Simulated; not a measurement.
**LiTaO3 (R3c): a many-body input that goes wrong, and its mend**

A first try at the G0W0 gap of LiTaO3 (R3c), what the program said, and an input that works.

Main program and level: unnamed code; G0W0 on LDA, plane waves, PAW.

## 1. The structure

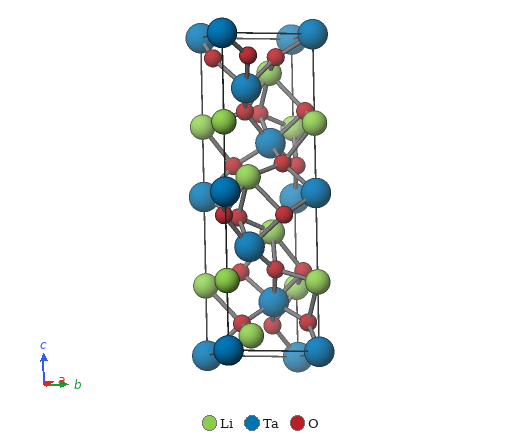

The starting structure, seen slightly off an axis (lithium green, tantalum blue, oxygen red). This picture shows the conventional cell, with its axes. Bonds to atoms that aren't drawn are left out. Some periodic images of atoms are drawn too.

The cell and positions come from the Crystallography Open Database and are kept as given unless a step says otherwise. Spin-orbit coupling is left out unless a step names it. The default PAW set here is soft_2. Its files were made with PBE.

## 2. First try

The input, input.yaml:

```yaml
crystal:
  lattice:
    - [2.577, 1.4878316437, 4.5943333333]
    - [-2.577, 1.4878316437, 4.5943333333]
    - [0.0, -2.9756632874, 4.5943333333]
  atoms:
    - { symbol: Li, position: [0.2808, 0.2808, 0.2808] }
    - { symbol: Li, position: [0.7808, 0.7808, 0.7808] }
    - { symbol: Ta, position: [0.0009, 0.0009, 0.0009] }
    - { symbol: Ta, position: [0.5009, 0.5009, 0.5009] }
    - { symbol: O, position: [0.11927, 0.3637, 0.72643] }
    - { symbol: O, position: [0.72643, 0.11927, 0.3637] }
    - { symbol: O, position: [0.3637, 0.72643, 0.11927] }
    - { symbol: O, position: [0.22643, 0.8637, 0.61927] }
    - { symbol: O, position: [0.8637, 0.61927, 0.22643] }
    - { symbol: O, position: [0.61927, 0.22643, 0.8637] }
kpoints:
  mp_grid: { grid: [4, 4, 4] }
hamiltonian:
  xc: lda
scf:
  occupations: { method: fixed }
gw:
  n_empty_bands: 171
  ecut_chi: 10
  qp_bands: [v3, c3]
  qp_kpoints: band_edges
  screening: { model: contour_deformation }
```

The run is started by

```bash
$ dft run input.yaml --threads 3 --pin off --max-ram 92160MiB --backend cuda --events-out ev --progress --plain --runs-dir out --devices 1 --max-vram 13GiB
```

Numbers of over 12 decimals in the logs are rounded to 6 here.

What it wrote:

```text
GPUs: using 1 of 1 available (devices: 1).
Engine: dft, x86_64-unknown-linux-gnu
Pseudopotentials: kind: paw
Pseudopotential: Li, paw, valence charge 3, recommended cutoff 420 eV (normal), Li.paw
Pseudopotential: Ta, paw, valence charge 13, recommended cutoff 420 eV (normal), Ta.paw
Pseudopotential: O, paw, valence charge 6, recommended cutoff 420 eV (normal), O.paw
Functional definition: SPW92
  exchange = slater_x
  correlation = pw_c
device memory: the entry about to start is reckoned to put 2.4 GiB on a device that reports 42.7 GiB free (of which the cap on the GPU budget leaves the run 13.0 GiB)
GPU FFT provider: cuFFT
GPU libraries: cuBLAS 13.8.2, cuFFT 12.4.0, cuSOLVER 12.3.4
Crystal: 10 atoms, lattice volume = 105.692 Å³
Basis set: ecut = 420 eV, 2079 PW (Γ)
Bands: 44, of which v1, the nominal top of the filled ones, is band 34 counted from 1 (33 counted from 0)
Symmetry: 6 space group operations
Space group: R3c (ITA 161), of the structure as read, at distance tolerance 4.7e-5 Å
k-points: 13 of 64 (time reversal used)
Non-local potential: Li, projectors of the file, l = 0: 3, l = 1: 2, l = 2: 1
Non-local potential: Ta, projectors of the file, l = 0: 3, l = 1: 2, l = 2: 2, l = 3: 1
Non-local potential: O, projectors of the file, l = 0: 2, l = 1: 2, l = 2: 1
PAW form: soft (Blöchl's): semilocal exchange-correlation on the pseudo side does not see the compensation charge
PAW frozen core: Ta, regenerated for the run's functional, and the local potential with it (the file was generated under x = pbe(κ = 0.804, μ = 0.219515), c = pbe(β = 0.066725))
PAW frozen core: O, regenerated for the run's functional, and the local potential with it (the file was generated under x = pbe(κ = 0.804, μ = 0.219515), c = pbe(β = 0.066725))
PAW one-centre angular grid: Li, 110 points (default); XC on 64 Gauss nodes
PAW one-centre angular grid: Ta, 590 points (default); XC on 64 Gauss nodes
PAW one-centre angular grid: O, 110 points (default); XC on 64 Gauss nodes
Initial density: superposition of atomic densities (neutral atoms: chi_scale 0, normalization atom), corrected by the library's trained network
Initial wavefunctions: pseudopotential atomic-orbital guess
GPU buffer pool allocated for 64000 grid points (all kernels)
GPU transforms: local potential and band sums: pruned to the plane-wave sphere, on 40×40×40
Functional: x = slater, c = lda
SCF iter   1: F=—  HF=-23112.874648 eV  |F-HF|=—  |Δ(HF+E_count)|=         —  Δρ=2.06e-2  dr2=4.28e-1  ethr=1.77e-3  ⟨swp⟩=5.0  Hψ=2098  notcnv=0  defer=94
preconditioner: auto → Resta (q_TF=auto, 2.535 Å⁻¹)  ε∞=5.2  [insulator: Δε(μ)=3.503 eV  Ē_g=12.228 eV  n_scr=26 (ndim 8)  ℏωp=25.0 eV  f_vac=0.018  ε∞_Penn≈5.2]
SCF iter   2: F=—  HF=-23112.773782 eV  |F-HF|=—  |Δ(HF+E_count)|=   1.01e-1  Δρ=6.56e-3  dr2=2.14e-2  ethr=6.29e-4  ⟨swp⟩=2.0  Hψ=927  notcnv=0  defer=99
SCF iter   3: F=—  HF=-23112.767026 eV  |F-HF|=—  |Δ(HF+E_count)|=   6.76e-3  Δρ=2.35e-3  dr2=3.11e-3  ethr=3.15e-5  ⟨swp⟩=2.0  Hψ=845  notcnv=0  defer=104
SCF iter   4: F=—  HF=-23112.765789 eV  |F-HF|=—  |Δ(HF+E_count)|=   1.24e-3  Δρ=4.65e-4  dr2=1.75e-4  ethr=4.57e-6  ⟨swp⟩=2.0  Hψ=964  notcnv=0  defer=104
SCF iter   5: F=—  HF=-23112.765763 eV  |F-HF|=—  |Δ(HF+E_count)|=   2.62e-5  Δρ=5.67e-5  dr2=5.83e-6  ethr=2.57e-7  ⟨swp⟩=2.1  Hψ=833  notcnv=0  defer=50
SCF iter   6: F=—  HF=-23112.765762 eV  |F-HF|=—  |Δ(HF+E_count)|=   5.93e-7  Δρ=1.97e-5  dr2=5.98e-7  ethr=8.57e-9  ⟨swp⟩=2.9  Hψ=958  notcnv=0  defer=50
SCF iter   7: F=-23112.765762 eV  HF=-23112.765762 eV  |F-HF|=3.69e-9  |Δ(HF+E_count)|=   1.04e-8  Δρ=3.45e-6  dr2=1.50e-8  ethr=1.47e-10  ⟨swp⟩=11.5  Hψ=2108  notcnv=0
SCF 1 converged in 7 iterations: F = -23112.765762 eV  dr2 = 1.50e-8
[...]
device memory: the entry about to start is reckoned to put 3.1 GiB on a device that reports 42.6 GiB free (of which the cap on the GPU budget leaves the run 13.0 GiB)
NSCF: frozen V_eff on 13 k-points
[...]
device memory: the entry about to start is reckoned to put 4.4 GiB on a device that reports 53.1 GiB free (of which the cap on the GPU budget leaves the run 13.0 GiB)
NSCF: frozen V_eff on 13 k-points
G₀W₀ screening: q 1/13
[... further progress lines ...]
device memory: the entry about to start is reckoned to put 0.7 GiB on a device that reports 46.0 GiB free (of which the cap on the GPU budget leaves the run 13.0 GiB)
NSCF: frozen V_eff on 1 k-points
device memory: the entry about to start is reckoned to put 0.7 GiB on a device that reports 46.0 GiB free (of which the cap on the GPU budget leaves the run 13.0 GiB)
NSCF: frozen V_eff on 1 k-points
device memory: the entry about to start is reckoned to put 0.7 GiB on a device that reports 46.0 GiB free (of which the cap on the GPU budget leaves the run 13.0 GiB)
NSCF: frozen V_eff on 1 k-points
SCF converged after 7 iterations
Free energy (F): -23112.765762 eV
Harris-Foulkes:  -23112.765762 eV  (|F-HF|=3.69e-9)
Internal energy: -23112.765762 eV  (E = F + TS)
E sigma→0 (E₀):  -23112.765762 eV
Fermi energy:    7.294415 eV
--- Per-component energies (eV) ---
  E_band       = -607.173075
  E_kinetic    = 1816.849474
  E_local      = -4002.347858  (includes V_loc(G=0)·N_el)
  E_nonlocal   = 273.771760
  E_hartree    = 1389.493438
  E_xc         = -888.484591
  E_vxc        = -993.339285  (∫ρ·V_xc dr)
  E_paw        = -17218.737825  (= ΣΔE_a)
  E_vpaw       = -481.108835  (= ΣTr[D̂ρ^β])
  E_aug_tail   = 0.015459  (compensation charges beyond the density's cutoff)
  E_ewald      = -4484.424955
  E_core_change = 1.099334  (= ΣΔE_core)
  E_smearing   = -0.000000  (= −TS)
  E_closure    = 0.000000  (closes the sum)
  Σ components = -23112.765762   (vs F -23112.765762, Δ=0.00e0)
--- Band table (eV; the first three rows and the last of 13) ---
  k-point 0: bands = [... 30 lower, 6.8225, 6.9414, 7.2944, 7.2944, 11.0898, 11.0898, 11.4427, 13.1785, ... 6 higher]
  k-point 1: bands = [... 30 lower, 6.9021, 6.9575, 7.1213, 7.2350, 11.3689, 11.4055, 11.8225, 13.0758, ... 6 higher]
  k-point 2: bands = [... 30 lower, 6.9593, 6.9593, 7.0670, 7.0670, 11.8889, 11.8889, 12.5634, 12.5634, ... 6 higher]
  k-point 12: bands = [... 30 lower, 7.0103, 7.0103, 7.0103, 7.0103, 12.4670, 12.4670, 12.7704, 12.7704, ... 6 higher]
--- G₀W₀: contour deformation, 6 samples at zero and on the imaginary axis and 1 off it, 64 q-points, 171 empty bands' worth ---
  eigenvalues of the whole cell's RPA ε∞ on this k-mesh (on a slab, of 1 + 4πα/V) = 5.2830, 5.2830, 5.3526; static W/v taken at q = 0 is 0.188497
  bands read: the sum over 205 bands ends inside a degenerate multiplet in 3 slots, whose members it reads at an even weight; the widest, k=2: bands 205 to 206 (counted from 1) at 1/2 each
  gw.qp_kpoints: band_edges: 13 of 13 stored k-points solved, in 1 pass; an edge of the gap read off the rows below is read off those points alone
    ik  band        ε_KS         Σx   Σc(E_QP)       V_xc       Z   E_QP_lin       E_QP  E_QP is
     0    32      6.9414   -25.9067     3.6757   -21.1475  0.8250     5.8425     5.8579  root
     0    33      7.2944   -25.9467     3.8003   -20.9754  0.8241     6.1053     6.1234  root
     0    34      7.2944   -25.9467     3.8003   -20.9754  0.8241     6.1053     6.1234  root
     0    35     11.0898   -13.6322    -3.8038   -19.5949  0.8327    13.3112    13.2487  root
     0    36     11.0898   -13.6322    -3.8038   -19.5949  0.8327    13.3112    13.2487  root
     0    37     11.4427   -13.9396    -3.8075   -19.8054  0.8297    13.5608    13.5010  root
     1    32      6.9575   -25.7371     3.8528   -20.7092  0.8214     5.7631     5.7824  root
     1    33      7.1213   -25.5795     3.8808   -20.5486  0.8206     5.9528     5.9712  root
     1    34      7.2350   -25.8763     3.8369   -20.8800  0.8227     6.0575     6.0757  root
     1    35     11.3689   -13.9412    -3.8425   -19.8989  0.8306    13.5467    13.4841  root
     1    36     11.4055   -13.7379    -3.8636   -19.7040  0.8303    13.5703    13.5080  root
     1    37     11.8225   -14.2656    -3.9428   -20.2942  0.8260    13.9761    13.9083  root
     2    32      6.9593   -25.8393     3.8887   -20.7445  0.8217     5.7329     5.7532  root
     2    33      7.0670   -25.6513     3.8786   -20.6020  0.8209     5.8774     5.8965  root
[...]
12    33      7.0103   -25.6352     3.8819   -20.5837  0.8206     5.8216     5.8409  root
    12    34      7.0103   -25.6352     3.8819   -20.5837  0.8206     5.8216     5.8409  root
    12    35     12.4670   -13.8299    -4.1980   -20.1026  0.8201    14.6173    14.5417  root
    12    36     12.4670   -13.8299    -4.1980   -20.1026  0.8201    14.6173    14.5417  root
    12    37     12.7704   -15.0356    -4.2916   -21.4110  0.8133    14.9423    14.8542  root
```

It took 28 s on 1 × NVIDIA H100 80GB HBM3 (shared by 6 runs) with 3 threads of AMD EPYC 7R13 (Zen 3), shared host; peak memory 1.2 GiB; 47 s of CPU time.

**Diagnosis.**

The run ended normally, though the input holds a fault or crude settings.

The fault: screening cutoff of 10 eV. Nearly all local fields and short-range correlation are left out.

It printed a gap of 7.12 eV, which is an artefact of the settings.

## 3. A better input

G0W0 replaces the xc potential by the self-energy, built once from these orbitals. Only a window of levels is corrected, while the sums run over the empty bands that the input names.

input.yaml, as its differences from that of step 2:

```diff
@@ -23,4 +23,4 @@
 gw:
-  n_empty_bands: 171
-  ecut_chi: 10
+  n_empty_bands: 269
+  ecut_chi: 108
   qp_bands: [v3, c3]
```

What it wrote:

```text
GPUs: using 1 of 1 available (devices: 1).
[...]
GPU FFT provider: cuFFT
GPU libraries: cuBLAS 13.8.2, cuFFT 12.4.0, cuSOLVER 12.3.4
Crystal: 10 atoms, lattice volume = 105.692 Å³
Basis set: ecut = 420 eV, 2079 PW (Γ)
Bands: 44, of which v1, the nominal top of the filled ones, is band 34 counted from 1 (33 counted from 0)
Symmetry: 6 space group operations
[...]
k-points: 13 of 64 (time reversal used)
[...]
GPU buffer pool allocated for 64000 grid points (all kernels)
[...]
SCF iter   1: F=—  HF=-23112.874648 eV  |F-HF|=—  |Δ(HF+E_count)|=         —  Δρ=2.06e-2  dr2=4.28e-1  ethr=1.77e-3  ⟨swp⟩=5.0  Hψ=2098  notcnv=0  defer=94
[...]
SCF iter   7: F=-23112.765762 eV  HF=-23112.765762 eV  |F-HF|=3.69e-9  |Δ(HF+E_count)|=   1.04e-8  Δρ=3.45e-6  dr2=1.50e-8  ethr=1.47e-10  ⟨swp⟩=11.5  Hψ=2108  notcnv=0
SCF 1 converged in 7 iterations: F = -23112.765762 eV  dr2 = 1.50e-8
[...]
0    32      6.9414   -25.9067     4.3859   -21.1475  0.7509     6.5660     6.5680  root
     0    33      7.2944   -25.9467     4.6022   -20.9754  0.7459     6.9233     6.9253  root
     0    34      7.2944   -25.9467     4.6022   -20.9754  0.7459     6.9233     6.9253  root
     0    35     11.0898   -13.6322    -4.6651   -19.5949  0.7972    12.4078    12.3874  root
     0    36     11.0898   -13.6322    -4.6651   -19.5949  0.7972    12.4078    12.3874  root
     0    37     11.4427   -13.9396    -4.5821   -19.8054  0.7916    12.7474    12.7263  root
     1    32      6.9575   -25.7371     4.6161   -20.7092  0.7451     6.5431     6.5457  root
     1    33      7.1213   -25.5795     4.6350   -20.5486  0.7427     6.7230     6.7254  root
[...]
12    34      7.0103   -25.6352     4.6471   -20.5837  0.7427     6.6034     6.6060  root
    12    35     12.4670   -13.8299    -4.9498   -20.1026  0.7804    13.8176    13.7899  root
    12    36     12.4670   -13.8299    -4.9498   -20.1026  0.7804    13.8176    13.7899  root
    12    37     12.7704   -15.0356    -4.9732   -21.4110  0.7696    14.2076    14.1725  root
[key lines of the parts left out:]
SCF converged after 7 iterations
Free energy (F): -23112.765762 eV
Fermi energy:    7.294415 eV
```

Run time: 23 s. Hardware: 1 × NVIDIA H100 80GB HBM3 (shared by 6 runs) with 3 threads; peak memory 1.4 GiB; 33 s of CPU time.

This step gave:

```
bands summed                                 : 303
RPA ε∞ on this mesh (eigenvalues)            : 4.933, 4.933, 5.033
plane waves in the screening matrix          : 277
q-points in the mesh                         : 64
G0W0 gap on the mesh                         : 5.462 eV
k of the valence top                         : 0, 0, 0
k of the conduction bottom                   : 0, 0, 0
starting gap on the mesh                     : 3.795 eV
Z at the valence top                         : 0.7459
Z at the conduction bottom                   : 0.7972
least direct G0W0 gap on the computed points : 5.462 eV
```

The gap on the mesh goes from 3.80 eV to 5.46 eV, a correction of +1.67 eV. Between the two edge states, bare exchange in place of the xc potential would open the gap by 10.93 eV, and correlation takes back 9.27 eV.

## 4. Results

| Property | Result |
| --- | --- |
| first try | converged after 28 s |
| better run | G0W0 gap on the mesh 5.46 eV (4×4×4 mesh, 269 empty bands, screening to 108 eV) |

The second run differs in: empty bands and screening cutoff (eV). Bands and cutoff are finite, so the gap is not at the basis limit. The miss can reach some tenths of an eV and take either sign; the mesh is an error of its own. The many-body steps are scalar-relativistic: spin-orbit coupling is not in them.

[Paths, hosts, dates, memory and timing lines, banners, echoed tables and standing remarks are left out of the program output.]

[Logs are printed without paths, hosts, clocks, repeated set-up lines and the standing remarks that a program may print on its own settings, such as how far it seeks lower states.]

[Runs of the session that timed out or met a known fault of the program may be left out.]

[Cells called generated may have been cut or substituted from an entry of the Crystallography Open Database or the Materials Project.]

[Hosts, paths, dates, database ids (printed as entryN), source tags and the programs' standing remarks are cut or masked in the printed files.]
